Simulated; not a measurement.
# AlH$_{5}$SO$_{2}$: geometry relaxation

- system: AlH$_{5}$SO$_{2}$
- method: RKS PBE0-D4/def2-SVP

The input holds or restrains some coordinates. Figures and captions count atoms from 1; the log counts them from 0 in places.

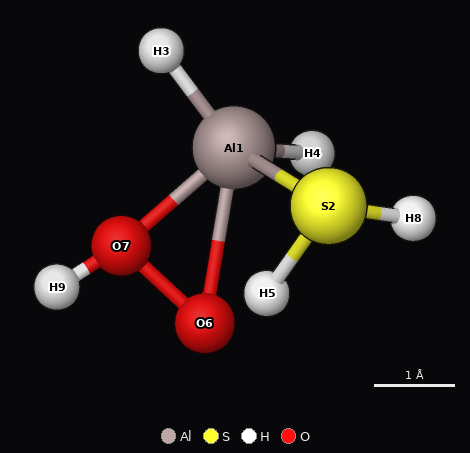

**Figure 1.** The starting structure (ball-and-stick view, seen at a tilt; atoms are numbered from 1 in the order of the input). Sticks mark near contacts. Bond lengths as drawn: Al–H 1.54 Å, Al–O 1.88 to 2.24 Å, Al–S 2.39 Å, H–O 0.97 Å, H–S 1.33 to 1.61 Å and O–O 1.43 Å.

The input
```yaml
crystal:
  periodic: [false, false, false]
  atoms:
    - {symbol: Al, position_ang: [-0.671400, -0.598400, -0.225600]}
    - {symbol: S, position_ang: [1.555400, -1.052300, 0.498600]}
    - {symbol: H, position_ang: [-1.015300, -1.203800, -1.599100]}
    - {symbol: H, position_ang: [-1.579200, -0.754000, 1.005300]}
    - {symbol: H, position_ang: [1.018500, 0.459300, 0.585800]}
    - {symbol: O, position_ang: [0.119000, 1.398500, 0.395400]}
    - {symbol: O, position_ang: [-0.321800, 1.106600, -0.935700]}
    - {symbol: H, position_ang: [1.046000, -1.273800, 1.711500]}
    - {symbol: H, position_ang: [-0.151300, 1.917900, -1.436300]}
basis:
  gaussian: {orbitals: def2-SVP}
hamiltonian: {xc: pbe0, dispersion: d4}
relax: {f_tol: 0.04, max_steps: 150, escape_saddle: false, constraints: [{distance: [0, 5]}, {distance: [1, 4]}, {distance: [0, 1]}, {distance: [4, 5]}]}
```

Command:
```bash
dft run in.yaml --threads 4 --pin off --events-out ev --progress --plain --max-ram 9574MiB
```

Output
```
Functional definition: PBE0
  name "PBE0"
  cite "Adamo & Barone, J. Chem. Phys. 110, 6158 (1999) doi:10.1063/1.478522"
  cite "Perdew, Burke & Ernzerhof, Phys. Rev. Lett. 77, 3865 (1996) doi:10.1103/PhysRevLett.77.3865"
  parent pbe
  parameter a = 0.25
  parameter kappa = 0.804
  parameter beta = 0.06672455060314922
  exchange = (1 - a)*pbe_x(kappa = kappa, mu = beta*pi^2/3) + a*exact_x
  correlation = pbe_c(beta = beta)
900 factors; integrals over basis functions are off by at most 3.0e-4 eV
mean field evaluation 1: about -21583.5141 eV, gradient 3.0e1 eV
mean field evaluation 2: about -21583.1165 eV, gradient 3.5e1 eV
mean field evaluation 4: about -21585.3364 eV, gradient 3.2e0 eV
mean field evaluation 8: about -21585.3555 eV, gradient 2.2e-2 eV
mean field -21585.35553806 eV, -793.2471849441 hartree, gradient 4.1e-5 eV, S^2 0.000000; 0 other end points of the search recorded, 0 dependent functions left out
the calculation of the forces begins
reference -21585.35556518 eV, -793.2471859409 hartree; 25, 25 occupied and 64, 64 virtual orbitals, 900 factors
relax step   1: F+E_penalty+E_count = -21585.50867724 eV  Δ(F+E_penalty+E_count) = +0.000e0 eV  max|allowed force component| = 9.554e-1 eV/Å  Δτ_max = 0.0000 Å  (24 SCF iters, accepted)
  distance Al 0 - O 5 held at 2.235617 Å   reaction = -5.1026e-1 eV/Å
  distance S 1 - H 4 held at 1.606487 Å   reaction = -1.1742e-1 eV/Å
  distance Al 0 - S 1 held at 2.385190 Å   reaction = +1.8614e-1 eV/Å
  distance H 4 - O 5 held at 1.314325 Å   reaction = +1.0758e0 eV/Å
these checks for a lower state are left out or cut short: starts, cluster_reference, orbital_swaps, neighbouring_geometries, increment
900 factors; integrals over basis functions are off by at most 3.0e-4 eV
mean field evaluation 16: about -21585.4683 eV, gradient 2.4e-1 eV
mean field -21585.47008252 eV, -793.2513943755 hartree, gradient 1.1e-5 eV, S^2 0.000000; 0 other end points of the search recorded, 0 dependent functions left out
[... from here on the field's lines of each further geometry are left out, up to the last ...]
relax step   2: F+E_penalty+E_count = -21585.62257868 eV  Δ(F+E_penalty+E_count) = -1.139e-1 eV  max|allowed force component| = 5.518e-1 eV/Å  Δτ_max = 0.1943 Å  (29 SCF iters, accepted)
relax step   3: F+E_penalty+E_count = -21585.64986518 eV  Δ(F+E_penalty+E_count) = -2.729e-2 eV  max|allowed force component| = 3.411e-1 eV/Å  Δτ_max = 0.0848 Å  (24 SCF iters, accepted)
relax step   4: F+E_penalty+E_count = -21585.65640117 eV  Δ(F+E_penalty+E_count) = -6.536e-3 eV  max|allowed force component| = 1.961e-1 eV/Å  Δτ_max = 0.0246 Å  (26 SCF iters, accepted)
relax step   5: F+E_penalty+E_count = -21585.66410311 eV  Δ(F+E_penalty+E_count) = -7.702e-3 eV  max|allowed force component| = 9.098e-2 eV/Å  Δτ_max = 0.0568 Å  (26 SCF iters, accepted)
relax step   6: F+E_penalty+E_count = -21585.66883735 eV  Δ(F+E_penalty+E_count) = -4.734e-3 eV  max|allowed force component| = 9.515e-1 eV/Å  Δτ_max = 0.1434 Å  (30 SCF iters, accepted)
relax step   7: F+E_penalty+E_count = -21585.70855820 eV  Δ(F+E_penalty+E_count) = -3.972e-2 eV  max|allowed force component| = 2.407e-1 eV/Å  Δτ_max = 0.0961 Å  (28 SCF iters, accepted)
relax step   8: F+E_penalty+E_count = -21585.71951045 eV  Δ(F+E_penalty+E_count) = -1.095e-2 eV  max|allowed force component| = 2.314e-1 eV/Å  Δτ_max = 0.0986 Å  (26 SCF iters, accepted)
relax step   9: F+E_penalty+E_count = -21585.72174123 eV  Δ(F+E_penalty+E_count) = -2.231e-3 eV  max|allowed force component| = 1.201e-1 eV/Å  Δτ_max = 0.0255 Å  (25 SCF iters, accepted)
the calculation of the forces begins
reference -21585.56909080 eV, -793.2550328626 hartree; 25, 25 occupied and 64, 64 virtual orbitals, 900 factors
relax step  10: F+E_penalty+E_count = -21585.72220797 eV  Δ(F+E_penalty+E_count) = -4.667e-4 eV  max|allowed force component| = 8.063e-3 eV/Å  Δτ_max = 0.0081 Å  (26 SCF iters, accepted)
```

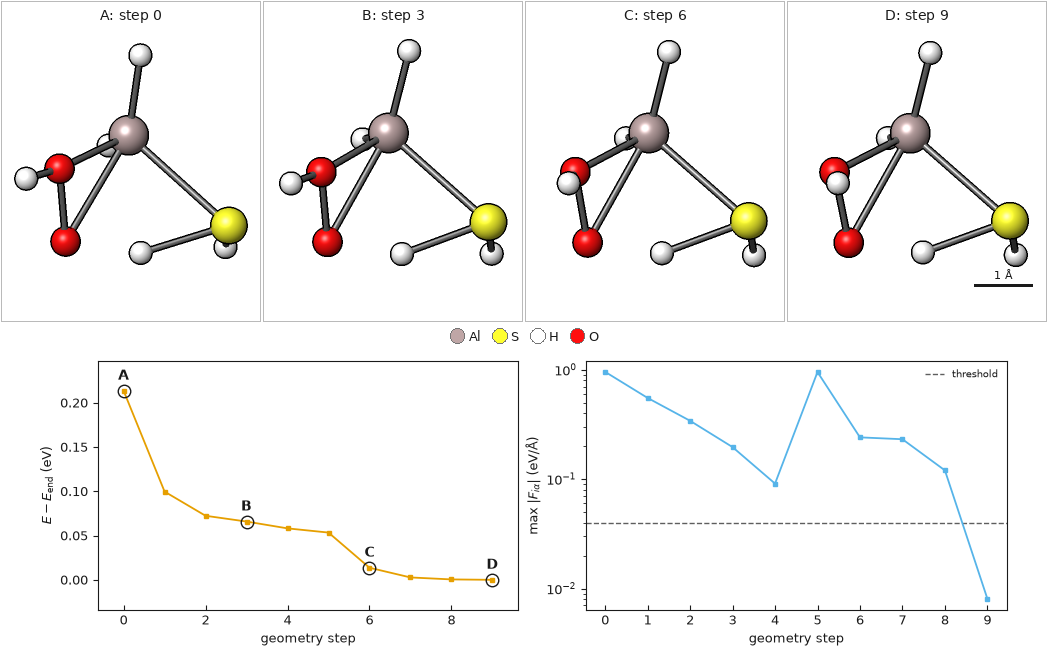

**Figure 2.** Frames of the restrained relaxation (ball-and-stick view, seen at a tilt) above the curves, on which the letters mark them (the first geometry is step 0 here and step 1 in the log).

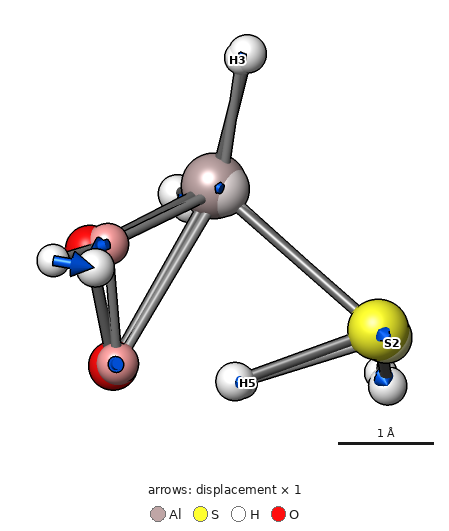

**Figure 3.** Start (faint) and end (solid) with the displacements as blue arrows, at true length (ball-and-stick view, seen at a tilt). The two geometries are laid on each other by the best rigid fit. The largest move after the best rigid fit is that of H9, 0.46 Å. By element the largest moves are H 0.46 Å, O 0.23 Å, S 0.16 Å, Al 0.10 Å. Distances before and after: Al1–H3 1.540 → 1.594 Å, Al1–O7 1.880 → 1.934 Å, Al1–H4 1.537 → 1.580 Å, S2–H8 1.334 → 1.352 Å. Among the angles that change: Al1–O7–H9 171.1° → 131.6°, Al1–S2–H8 87.2° → 95.1°, S2–Al1–H3 113.9° → 106.0°. The energy falls by 0.214 eV in 9 geometry steps. Largest force component: 0.96 eV/Å at the start, 0.0081 eV/Å at the end. (Atoms are counted from 1 in the order of the input.)

```
  distance Al 0 - O 5 held at 2.235617 Å   reaction = -5.9429e-1 eV/Å
  distance S 1 - H 4 held at 1.606487 Å   reaction = -1.2941e-1 eV/Å
  distance Al 0 - S 1 held at 2.385190 Å   reaction = -4.8941e-2 eV/Å
  distance H 4 - O 5 held at 1.314325 Å   reaction = +1.1088e0 eV/Å
900 factors; integrals over basis functions are off by at most 3.4e-4 eV
mean field -21585.56906350 eV, -793.2550318595 hartree, gradient 6.7e-5 eV, S^2 0.000000; 1 other end points of the search recorded, 0 dependent functions left out
the calculation of the forces begins
reference -21585.56909080 eV, -793.2550328626 hartree; 25, 25 occupied and 64, 64 virtual orbitals, 900 factors
Total energy: -21585.72223526 eV, -793.2606608179 hartree
Atom 0 at    -0.760663    -0.568486    -0.219092 Å, force    -0.256266    -0.509743    -0.212328 eV/Å
Atom 1 at     1.515450    -0.985663     0.359183 Å, force     0.083089    -0.129547    -0.002031 eV/Å
Atom 2 at    -0.993281    -1.275716    -1.629039 Å, force     0.001531    -0.003932    -0.003599 eV/Å
Atom 3 at    -1.771616    -0.756415     0.980868 Å, force    -0.002160    -0.004935     0.006249 eV/Å
Atom 4 at     0.999990     0.525290     0.538409 Å, force    -0.872420     0.855388     0.010799 eV/Å
Atom 5 at     0.010718     1.390597     0.532537 Å, force     1.040847    -0.208520     0.202813 eV/Å
Atom 6 at    -0.464992     1.246464    -0.816733 Å, force     0.006923     0.003651    -0.008063 eV/Å
Atom 7 at     1.267714    -1.203622     1.670072 Å, force     0.001485    -0.000508    -0.001683 eV/Å
Atom 8 at     0.196579     1.627550    -1.416305 Å, force    -0.003030    -0.001855     0.007843 eV/Å
Dipole moment:     0.397480     0.264490    -0.144493 e Å
```

Trajectory as extended XYZ (Å, eV, eV/Å), 10 frames, from step=1 to step=10
```
9
Properties=species:S:1:pos:R:3:forces:R:3 step=1 energy=-21585.50868
Al   -0.6714   -0.5984   -0.2256    0.0511  -0.4286  -0.1901
S     1.5554   -1.0523    0.4986    0.0146   0.0277  -0.4238
H    -1.0153   -1.2038   -1.5991   -0.1462  -0.6008  -0.6052
H    -1.5792   -0.7540    1.0053   -0.4504  -0.0571   0.5448
H     1.0185    0.4593    0.5858   -0.4948   1.0247  -0.4400
O     0.1190    1.3985    0.3954    0.7646  -0.3957   0.9266
O    -0.3218    1.1066   -0.9357    0.4125   0.9554  -0.1414
H     1.0460   -1.2738    1.7115   -0.0421  -0.1565   0.5077
H    -0.1513    1.9179   -1.4363   -0.1093  -0.3691  -0.1785
9
Properties=species:S:1:pos:R:3:forces:R:3 step=2 energy=-21585.62258
Al   -0.7355   -0.5812   -0.2624   -0.2011  -0.6901   0.0643
S     1.4897   -1.0482    0.4583    0.1786  -0.2068   0.3083
H    -1.0339   -1.3211   -1.6333    0.0127  -0.0336  -0.0618
H    -1.6782   -0.7324    0.9873   -0.2126   0.0222   0.0444
H     1.0291    0.4882    0.5475   -0.7343   0.7914   0.0422
O     0.0678    1.3794    0.4510    0.8880  -0.3383   0.2284
O    -0.2896    1.1408   -0.9239    0.1500   0.4630   0.0794
H     1.2254   -1.2718    1.7863   -0.0332   0.1536  -0.5518
H    -0.0749    1.9463   -1.4109   -0.0482  -0.1613  -0.1535
9
Properties=species:S:1:pos:R:3:forces:R:3 step=3 energy=-21585.64986
Al   -0.7333   -0.5900   -0.2253   -0.2581  -0.6329  -0.1976
S     1.5223   -1.0287    0.4143   -0.0451  -0.1737   0.3435
H    -1.0013   -1.3525   -1.6023   -0.0168   0.0353   0.0421
H    -1.7595   -0.7203    0.9793    0.0490   0.0333  -0.0370
H     1.0591    0.5036    0.5494   -0.7926   0.7662  -0.0227
O     0.0766    1.3733    0.4730    0.8853  -0.3372   0.1363
O    -0.2820    1.1351   -0.9019    0.0587   0.3254   0.1446
H     1.1815   -1.2498    1.7170    0.1349   0.0567  -0.2929
H    -0.0635    1.9293   -1.4036   -0.0153  -0.0731  -0.1163
9
Properties=species:S:1:pos:R:3:forces:R:3 step=4 energy=-21585.65640
Al   -0.7330   -0.5961   -0.2302   -0.2564  -0.5281  -0.1627
S     1.5198   -1.0323    0.4205    0.0375  -0.1408   0.1211
H    -1.0131   -1.3489   -1.6073    0.0105   0.0127   0.0175
H    -1.7585   -0.7149    0.9731    0.0234   0.0091  -0.0163
H     1.0516    0.4985    0.5566   -0.8033   0.7944  -0.0710
O     0.0696    1.3680    0.4739    0.8995  -0.3069   0.1544
O    -0.2856    1.1403   -0.9022    0.0318   0.1961   0.1504
H     1.2048   -1.2440    1.7224    0.0442   0.0118  -0.1023
H    -0.0558    1.9294   -1.4069    0.0128  -0.0483  -0.0911
9
Properties=species:S:1:pos:R:3:forces:R:3 step=5 energy=-21585.66410
Al   -0.7388   -0.5918   -0.2264   -0.2122  -0.5024  -0.1772
S     1.5175   -1.0249    0.4145    0.0589  -0.1342   0.0762
H    -1.0133   -1.3352   -1.6077    0.0001   0.0014  -0.0050
H    -1.7576   -0.7332    0.9791    0.0172   0.0224  -0.0111
H     1.0425    0.5026    0.5623   -0.8072   0.7973  -0.0977
O     0.0601    1.3721    0.4827    0.9221  -0.2061   0.1550
O    -0.3097    1.1574   -0.8878   -0.0910   0.0572   0.0738
H     1.2144   -1.2459    1.7156    0.0272   0.0049  -0.0569
H    -0.0153    1.8989   -1.4324    0.0850  -0.0407   0.0428
9
Properties=species:S:1:pos:R:3:forces:R:3 step=6 energy=-21585.66884
Al   -0.7534   -0.5883   -0.2210   -0.1620  -0.4916  -0.1795
S     1.5123   -1.0055    0.3968    0.1172  -0.1300  -0.1026
H    -1.0171   -1.3114   -1.6132   -0.0063  -0.0189  -0.0301
H    -1.7578   -0.7592    0.9896   -0.0079   0.0165  -0.0024
H     1.0153    0.5136    0.5591   -0.8549   0.8351  -0.0276
O     0.0265    1.3776    0.5037    1.0893  -0.1500   0.3063
O    -0.3744    1.1902   -0.8522    0.3503   0.8443  -0.9515
H     1.2473   -1.2376    1.6985   -0.0268  -0.0045   0.0779
H     0.1013    1.8205   -1.4615   -0.4990  -0.9010   0.9096
9
Properties=species:S:1:pos:R:3:forces:R:3 step=7 energy=-21585.70856
Al   -0.7537   -0.5764   -0.2262   -0.2263  -0.5704  -0.1811
S     1.5144   -1.0022    0.3766    0.0861  -0.1148   0.0543
H    -1.0095   -1.3014   -1.6205    0.0113  -0.0028  -0.0315
H    -1.7645   -0.7519    0.9762   -0.0083   0.0106   0.0153
H     1.0110    0.5122    0.5612   -0.8511   0.8476  -0.1469
O     0.0266    1.3820    0.5180    1.0151  -0.1218   0.2440
O    -0.4221    1.2162   -0.8334    0.0239   0.1746  -0.1642
H     1.2601   -1.2127    1.6883   -0.0043  -0.0297  -0.0305
H     0.1377    1.7342   -1.4403   -0.0466  -0.1935   0.2407
9
Properties=species:S:1:pos:R:3:forces:R:3 step=8 energy=-21585.71951
Al   -0.7600   -0.5704   -0.2225   -0.2560  -0.5837  -0.1922
S     1.5147   -0.9863    0.3619    0.0984  -0.1358  -0.0575
H    -0.9902   -1.2944   -1.6246   -0.0056   0.0119  -0.0033
H    -1.7718   -0.7396    0.9793   -0.0111  -0.0209   0.0000
H     0.9980    0.5253    0.5319   -0.8665   0.8516   0.1067
O     0.0074    1.3890    0.5322    1.0838  -0.2172   0.2191
O    -0.4593    1.2360   -0.8170    0.1663   0.2236  -0.2314
H     1.2708   -1.2153    1.6707   -0.0126   0.0236   0.0195
H     0.1902    1.6557   -1.4121   -0.1968  -0.1532   0.1390
9
Properties=species:S:1:pos:R:3:forces:R:3 step=9 energy=-21585.72174
Al   -0.7589   -0.5687   -0.2193   -0.2651  -0.5373  -0.2186
S     1.5177   -0.9864    0.3567    0.0742  -0.1253   0.0081
H    -0.9889   -1.2822   -1.6270   -0.0012   0.0047  -0.0013
H    -1.7742   -0.7494    0.9783    0.0046  -0.0106   0.0063
H     1.0037    0.5246    0.5397   -0.8774   0.8522  -0.0190
O     0.0140    1.3894    0.5334    1.0207  -0.1956   0.2205
O    -0.4686    1.2450   -0.8137    0.1201   0.0749  -0.0636
H     1.2625   -1.2026    1.6661    0.0117  -0.0100   0.0116
H     0.1926    1.6304   -1.4143   -0.0876  -0.0530   0.0561
9
Properties=species:S:1:pos:R:3:forces:R:3 step=10 energy=-21585.72221
Al   -0.7607   -0.5685   -0.2191   -0.2563  -0.5097  -0.2123
S     1.5154   -0.9857    0.3592    0.0831  -0.1295  -0.0020
H    -0.9933   -1.2757   -1.6290    0.0015  -0.0039  -0.0036
H    -1.7716   -0.7564    0.9809   -0.0022  -0.0049   0.0062
H     1.0000    0.5253    0.5384   -0.8724   0.8554   0.0108
O     0.0107    1.3906    0.5325    1.0408  -0.2085   0.2028
O    -0.4650    1.2465   -0.8167    0.0069   0.0037  -0.0081
H     1.2677   -1.2036    1.6701    0.0015  -0.0005  -0.0017
H     0.1966    1.6276   -1.4163   -0.0030  -0.0019   0.0078
```

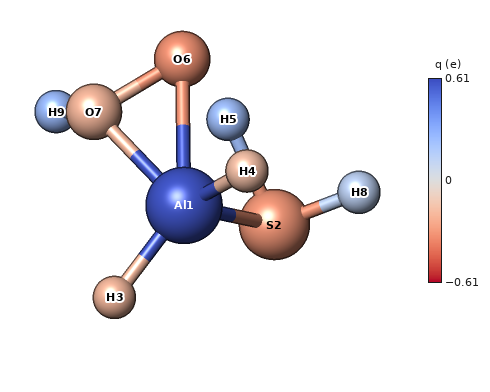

**Figure 4.** Mulliken charges, as the colour of each atom (ball-and-stick view, seen at a tilt; atoms are numbered from 1 in the order of the input). By element: Al +0.58, S −0.31, H −0.19 to +0.25 and O −0.32 to −0.20 e.

Key numbers

| quantity | value |
| --- | --- |
| outcome | converged under the restraints of the input |
| total energy | −21585.7222 eV |
| mean-field energy | −21585.5691 eV |
| dispersion energy | −0.1531 eV |
| SCF solution under orbital rotations | stable |
| largest force (length of the vector) at the end, held atoms and coordinates included | 1.222 eV/Å |
| dipole moment | 2.40 D |
| hardware | 4 threads of Arm Neoverse V1, 23 GiB of memory available, shared host |
| wall time | 14 s (CPU time 44 s) |
| peak memory | 0.18 GiB |
